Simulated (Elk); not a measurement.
# Magnetic state of LaCrAsO from several starts, part 2 of 2

Aim: find out whether LaCrAsO carries moments, and which collinear order costs least.

Elk 11.2.3 (patched build); PBE; all-electron APW+lo, Dirac cores, scalar-relativistic bands.

So far. Step 2 (Start 1: ferro ++): After 27 cycles the largest moment stands at 2.21 μB.

## (3) Start 2: antiferro +-

Another pattern of signs weighs the neighbour shells otherwise.

The input, elk.in:

```
tasks
  0

xctype
  20

rgkmax
  7.0

nempty
  8

swidth
  0.003675

reducebf
  0.5

epsengy
  1e-05

maxscl
  100

lmaxi
  3

spinpol
  .true.

sppath
  './'

avec
  7.63676121484 0.00000000000 0.00000000000
  0.00000000000 7.63676121484 0.00000000000
  0.00000000000 0.00000000000 16.98164587372

atoms
  4
  'La.in'
  2
  0.5000000000 0.0000000000 0.1365000000   0.000000 0.000000 0.000000
  0.0000000000 0.5000000000 0.8635000000   0.000000 0.000000 0.000000
  'Cr.in'
  2
  0.0000000000 0.0000000000 0.5000000000   0.000000 0.000000 -0.125000
  0.5000000000 0.5000000000 0.5000000000   0.000000 0.000000 0.125000
  'As.in'
  2
  0.5000000000 0.0000000000 0.6625000000   0.000000 0.000000 0.000000
  0.0000000000 0.5000000000 0.3375000000   0.000000 0.000000 0.000000
  'O.in'
  2
  0.0000000000 0.0000000000 0.0000000000   0.000000 0.000000 0.000000
  0.5000000000 0.5000000000 0.0000000000   0.000000 0.000000 0.000000

ngridk
  8 8 4
```

On the command line:

```
OMP_NUM_THREADS=4 elk
```

Numbers of over 12 decimals in the logs are rounded to 6 here.

Output:

```text
Warning(init1): few empty states an atom for a second variation :    8.000000000
 they are its basis, with spin, DFT+U, afieldc (12 by default), in Hartree-Fock and RDMFT; 30 and more for pressures
Warning(gndstate): core states of species 1 leak from the muffin-tin :   0.4094139146E-03
Warning(gndstate): core states of species 3 leak from the muffin-tin :   0.2200651082E-03

--- INFO.OUT ---
┌─────────────────────────┐
│ Elk code version 11.2.3 │
└─────────────────────────┘

All units are atomic (Hartree, Bohr, etc.)

┌─────────────────────────────────────────────────┐
│ Ground-state run starting from atomic densities │
└─────────────────────────────────────────────────┘

Lattice vectors :
   7.636761215       0.000000000       0.000000000
   0.000000000       7.636761215       0.000000000
   0.000000000       0.000000000       16.98164587

Species : 1 (La)
 parameters loaded from : La.in
 name : lanthanum
 nuclear charge    :   -57.00000000
 electronic charge :    57.00000000
 atomic mass :    253209.2366
 muffin-tin radius :    2.688543336
 number of radial points in muffin-tin :   1393
 inner part over the whole radius :   0.9924899435E-02
 number on inner part of muffin-tin    :    995
 approximate nuclear radius :   0.9226798129E-04
 number of mesh points to nuclear radius :    506
 atomic positions (lattice), magnetic fields (Cartesian) :
  1 :   0.25000000  0.25000000  0.13650000    0.00000000  0.00000000  0.00000000
  2 :  -0.25000000 -0.25000000 -0.13650000    0.00000000  0.00000000  0.00000000

Species : 2 (Cr)
 parameters loaded from : Cr.in
 name : chromium
 nuclear charge    :   -24.00000000
 electronic charge :    24.00000000
 atomic mass :    94783.09202
 muffin-tin radius :    2.330576736
 number of radial points in muffin-tin :    993
 inner part over the whole radius :   0.9943926300E-02
 number on inner part of muffin-tin    :    699
 approximate nuclear radius :   0.6987106690E-04
 number of mesh points to nuclear radius :    329
 atomic positions (lattice), magnetic fields (Cartesian) :
  1 :  -0.25000000  0.25000000  0.50000000    0.00000000  0.00000000 -0.12500000
  2 :   0.25000000 -0.25000000  0.50000000    0.00000000  0.00000000  0.12500000

Species : 3 (As)
 parameters loaded from : As.in
 name : arsenic
 nuclear charge    :   -33.00000000
 electronic charge :    33.00000000
 atomic mass :    136573.7220
 muffin-tin radius :    2.330576736
 number of radial points in muffin-tin :    993
 inner part over the whole radius :   0.9947309502E-02
 number on inner part of muffin-tin    :    702
 approximate nuclear radius :   0.7712558785E-04
 number of mesh points to nuclear radius :    342
 atomic positions (lattice), magnetic fields (Cartesian) :
  1 :   0.25000000  0.25000000 -0.33750000    0.00000000  0.00000000  0.00000000
  2 :  -0.25000000 -0.25000000  0.33750000    0.00000000  0.00000000  0.00000000

Species : 4 (O)
 parameters loaded from : O.in
 name : oxygen
 nuclear charge    :   -8.000000000
 electronic charge :    8.000000000
 atomic mass :    29165.12205
 muffin-tin radius :    1.728349288
 number of radial points in muffin-tin :    593
 inner part over the whole radius :   0.9838150659E-02
 number on inner part of muffin-tin    :    407
 approximate nuclear radius :   0.5115538663E-04
 number of mesh points to nuclear radius :    173
 atomic positions (lattice), magnetic fields (Cartesian) :
  1 :  -0.25000000  0.25000000  0.00000000    0.00000000  0.00000000  0.00000000
  2 :   0.25000000 -0.25000000  0.00000000    0.00000000  0.00000000  0.00000000

Total number of atoms per unit cell :    8
Total muffin-tin volume :    418.1575368
 ratio of muffin-tin to unit cell volume :   0.4222228434

Spin treatment :
 spin-polarised
 global magnetic field (Cartesian) :    0.000000000       0.000000000       0.000000000
 collinear magnetisation in z-direction

Number of Bravais lattice symmetries :   16
Number of crystal symmetries         :   16
Crystal has inversion symmetry
Real symmetric eigensolver will be used

k-point grid :      8     8     4
k-point offset :    0.000000000       0.000000000       0.000000000
k-point set is reduced with full crystal symmetry group
Total number of k-points :       45

Muffin-tin radius times maximum |G+k| :    7.000000000
 using average radius
Maximum |G+k| for APW functions       :    3.084364157
Maximum (1/2)|G+k|²                   :    4.756651128
Maximum |G| for potential and density :    12.00000000
Constant for pseudocharge density :    8
 order of it for each species :   15  15  15  15
 order of it for pair densities of each species (exact exchange by exxq0 0: 15) :   14  10  10   4
Radial integration step length :    1

G-vector grid sizes :     30    30    70
Number of G-vectors :    28993

Maximum angular momentum used for
 APW functions            :    8
 outer part of muffin-tin :    6
 inner part of muffin-tin :    3

Number of empty states         :     64
Total number of valence states :    222
Total number of core states    :    152

Third-order local-orbitals added for an l without core states : T
Total number of local-orbitals :    128

Exchange-correlation functional :     20     0     0
 Perdew-Burke-Ernzerhof, Phys. Rev. Lett. 77, 3865 (1996)
 gradient requirement :    1
 generalised gradient approximation (GGA)

Smearing type :    3
 Fermi-Dirac
Smearing width :   0.3675000000E-02
Effective electronic temperature (K) :    1160.473216

Mixing type :    3
 Broyden mixing, J. Phys. A: Math. Gen. 17, L317 (1984)

Kohn-Sham potential initialised from atomic data

┌──────────────────────────────┐
│ Self-consistent loop started │
└──────────────────────────────┘

┌─────────────────┐
│ Loop number : 1 │
└─────────────────┘

Energies :
 Fermi                       :     0.238508
 sum of occupied eigenvalues :     -14413.992493459
 electron kinetic            :      25077.934258544
 core electron kinetic       :      24383.488537912
 Coulomb                     :     -48157.202498307
 Coulomb potential           :     -38573.388035147
 nuclear-nuclear             :     -2521.1850750183
 electron-nuclear            :     -52750.790653513
 Hartree                     :      7114.7732302248
 Madelung                    :     -28870.508480733
 xc potential                :     -918.43047322401
 xc effective B-field        :    -0.72847622365726E-01
 external B-field            :      0.000000
 exchange                    :     -677.69765276208
 correlation                 :     -12.240044039631
 electron entropic           :    -0.61285775841752E-02
 total energy                :     -23769.212065142
 (external B-field energy excluded from total)

Density of states at Fermi energy :    139.1672707
 (states/Hartree/unit cell)

Estimated indirect band gap :   0.2842347067E-03
 from k-point 27 to k-point 2
Estimated direct band gap   :   0.4361179557E-02
 at k-point 32

Charges :
 core                        :    152.0000000
 valence                     :    92.00000000
 interstitial                :    13.02109833
 muffin-tins (core leakage)
  species : 1 (La)
   atom 1                    :    54.61335547     (  0.4144988488E-03)
   atom 2                    :    54.61335547     (  0.4144988488E-03)
  species : 2 (Cr)
   atom 1                    :    21.05775726     ( -0.2217796755E-06)
   atom 2                    :    21.05775726     ( -0.2217796755E-06)
  species : 3 (As)
   atom 1                    :    31.66961480     (  0.2231336409E-03)
   atom 2                    :    31.66961480     (  0.2231336409E-03)
  species : 4 (O)
   atom 1                    :    8.148723307     ( -0.2562366390E-06)
   atom 2                    :    8.148723307     ( -0.2562366390E-06)
 total in muffin-tins        :    230.9789017
 total calculated charge     :    243.9967393
 total charge                :    244.0000000
 error                       :   0.3260695895E-02

Moments :
 interstitial                :  -0.5577391197E-17
 muffin-tins
  species : 1 (La)
   atom 1                    :  -0.6469094779E-20
   atom 2                    :   0.6469094779E-20
  species : 2 (Cr)
   atom 1                    :    1.311940631
   atom 2                    :   -1.311940631
  species : 3 (As)
   atom 1                    :  -0.6595905456E-19
   atom 2                    :   0.6595905456E-19
  species : 4 (O)
   atom 1                    :  -0.5570069261E-02
   atom 2                    :   0.5570069261E-02
 total in muffin-tins        :  -0.8673617380E-18
 total moment                :  -0.6444752935E-17

[... earlier loops left out ...]

┌──────────────────┐
│ Loop number : 27 │
└──────────────────┘

Energies :
 Fermi                       :     0.303830
 sum of occupied eigenvalues :     -14382.898459552
 electron kinetic            :      25087.901249398
 core electron kinetic       :      24381.293221723
 Coulomb                     :     -48167.019261364
 Coulomb potential           :     -38570.325701965
 nuclear-nuclear             :     -2521.1850750183
 electron-nuclear            :     -52773.553033157
 Hartree                     :      7127.7188468116
 Madelung                    :     -28881.856410382
 xc potential                :     -900.23520864591
 xc effective B-field        :    -0.238798
 external B-field            :      0.000000
 exchange                    :     -678.78855338707
 correlation                 :     -12.235281489802
 electron entropic           :    -0.45451977505596E-02
 total energy                :     -23770.146392041
 (external B-field energy excluded from total)

Density of states at Fermi energy :    104.6055838
 (states/Hartree/unit cell)

Estimated indirect band gap :   0.2101983503E-02
 from k-point 40 to k-point 19
Estimated direct band gap   :   0.3588531267E-02
 at k-point 34

Charges :
 core                        :    152.0000000
 valence                     :    92.00000000
 interstitial                :    12.05702345
 muffin-tins (core leakage)
  species : 1 (La)
   atom 1                    :    54.42499965     (  0.4094139146E-03)
   atom 2                    :    54.42499965     (  0.4094139146E-03)
  species : 2 (Cr)
   atom 1                    :    22.56115189     ( -0.2217819137E-06)
   atom 2                    :    22.56115189     ( -0.2217819137E-06)
  species : 3 (As)
   atom 1                    :    31.45193477     (  0.2200651082E-03)
   atom 2                    :    31.45193477     (  0.2200651082E-03)
  species : 4 (O)
   atom 1                    :    7.533401968     ( -0.2552653413E-06)
   atom 2                    :    7.533401968     ( -0.2552653413E-06)
 total in muffin-tins        :    231.9429766
 total calculated charge     :    243.9969743
 total charge                :    244.0000000
 error                       :   0.3025744385E-02

Moments :
 interstitial                :   0.1443563075E-16
 muffin-tins
  species : 1 (La)
   atom 1                    :   0.2182187770E-19
   atom 2                    :  -0.2182187770E-19
  species : 2 (Cr)
   atom 1                    :    2.498833742
   atom 2                    :   -2.498833742
  species : 3 (As)
   atom 1                    :  -0.5113704406E-19
   atom 2                    :   0.5113704406E-19
  species : 4 (O)
   atom 1                    :  -0.7043373059E-02
   atom 2                    :   0.7043373059E-02
 total in muffin-tins        :   0.4423544864E-15
 total moment                :   0.4567901171E-15

┌──────────────────────────────┐
│ Self-consistent loop stopped │
└──────────────────────────────┘

Warning : core states of species 1 leak from the muffin-tin :   0.4094139146E-03

Warning : core states of species 3 leak from the muffin-tin :   0.2200651082E-03

Wrote STATE.OUT
```

Elapsed: 16 min, on 4 threads of Arm Neoverse V1, shared host; peak memory 0.84 GiB; 61 min of CPU time.

Spin moment in the muffin-tin sphere by atom:

```tsv
atom	spin moment in the muffin-tin sphere (μB)
La1	0.00
La2	0.00
Cr3	2.50
Cr4	-2.50
As5	0.00
As6	0.00
O7	-0.01
O8	0.01
```

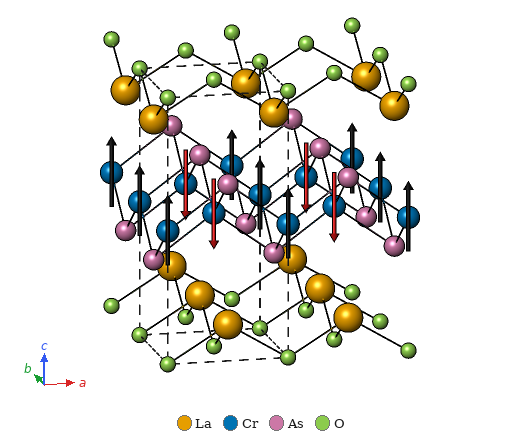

Spin moment in the muffin-tin sphere as arrows, the longest 2.50 μB. Up and down stand for the sign. Arrows give size and sign along the axis of quantisation, drawn up and down the page. The two directions have two colours. 2×2×1 cells are drawn. Some periodic images of atoms are drawn too.

Read from the output:

```
density of states at the Fermi level : 3.844 states/eV/cell
moment between the spheres           : 0 μB
magnetization                        : 0 μB
final state                          : antiferromagnetic
```

It lies 124 meV a seeded atom under the first start, and its largest moment is 2.50 μB against 2.21 μB.

## (4) Run 3 (no spin polarisation)

This run holds no moments, which gives a state to set the others against.

Edit elk.in of step 3 so:

```diff
@@ -15,5 +15,2 @@
 
-reducebf
-  0.5
-
 epsengy
@@ -26,5 +23,2 @@
   3
-
-spinpol
-  .true.
 
@@ -46,4 +40,4 @@
   2
-  0.0000000000 0.0000000000 0.5000000000   0.000000 0.000000 -0.125000
-  0.5000000000 0.5000000000 0.5000000000   0.000000 0.000000 0.125000
+  0.0000000000 0.0000000000 0.5000000000   0.000000 0.000000 0.000000
+  0.5000000000 0.5000000000 0.5000000000   0.000000 0.000000 0.000000
   'As.in'
```

On the command line:

```
OMP_NUM_THREADS=4 elk
```

Output:

```text
Warning(gndstate): core states of species 1 leak from the muffin-tin :   0.4094398889E-03
Warning(gndstate): core states of species 3 leak from the muffin-tin :   0.2195110499E-03

--- INFO.OUT ---
┌─────────────────────────┐
│ Elk code version 11.2.3 │
└─────────────────────────┘

All units are atomic (Hartree, Bohr, etc.)

┌─────────────────────────────────────────────────┐
│ Ground-state run starting from atomic densities │
└─────────────────────────────────────────────────┘

Lattice vectors :
[...]
species : 4 (O)
   atom 1                    :    7.533136232     ( -0.2552658023E-06)
   atom 2                    :    7.533136232     ( -0.2552658023E-06)
 total in muffin-tins        :    231.8919244
 total calculated charge     :    243.9969769
 total charge                :    244.0000000
 error                       :   0.3023116096E-02

┌──────────────────────────────┐
│ Self-consistent loop stopped │
└──────────────────────────────┘

Warning : core states of species 1 leak from the muffin-tin :   0.4094398889E-03

Warning : core states of species 3 leak from the muffin-tin :   0.2195110499E-03

Wrote STATE.OUT

[key lines of the parts left out:]
total energy                :     -23770.119967961
```

Wall time 1.8 min (4 threads); peak memory 0.35 GiB.

Numbers from this step:

| Property | Result |
| --- | --- |
| density of states at the Fermi level | 8.250 states/eV/cell |
| final state | non-magnetic (no spin polarisation) |

It lies 235 meV a seeded atom over the first start.

## (5) Energies of the orders

These are free energies at a smearing of 0.1 eV, so its entropy term is in the differences. They are divided by the number of seeded atoms, so that cells of unlike size compare.

Orders:

```tsv
start	final state	typed order kept	energy over the lowest (meV a seeded atom)	largest sphere moment (μB)	net moment (μB a primitive cell)	DOS at the Fermi level (states/eV a primitive cell)	mesh matched	CPU time (s)
ferro ++	ferromagnetic	yes	124.5	2.212	4.577	3.737	yes	3719
antiferro +-	antiferromagnetic	yes	0	2.499	0	3.844	yes	3668
no spin polarisation	non-magnetic	-	359.5	0	0	8.25	yes	410.7
```

## (6) Results

```json
{
  "lowest state found": "antiferromagnetic (typed antiferro +-)",
  "largest site moment": "2.50 μB",
  "next state": "ferromagnetic, 124 meV a seeded atom higher",
  "energy gained by spin polarisation": "360 meV a seeded atom"
}
```

**Reading.** The lowest state found is antiferromagnetic, reached from the start antiferro +-, with moments up to 2.50 μB. The next state costs 124 meV a seeded atom. This is the lowest of 3 finished starts, no proof of the ground state. With a GGA and lmaxo under 10 this build's totals carry angular errors that reach some ten meV an atom in oxides, so smaller differences are in doubt.

[Logs and program files are shortened in this print: banners, set-up blocks, solver, clock and traceback lines can be left out without a mark of their own.]

[Logs are printed without paths, hosts, clocks, repeated set-up lines and the standing remarks that a program may print on its own settings, such as how far it seeks lower states.]

[Hosts, paths, dates, database ids (printed as entryN), source tags and the programs' standing remarks are cut or masked in the printed files.]

[Where a cell is said to come from a database of computed structures, the database is the Materials Project.]
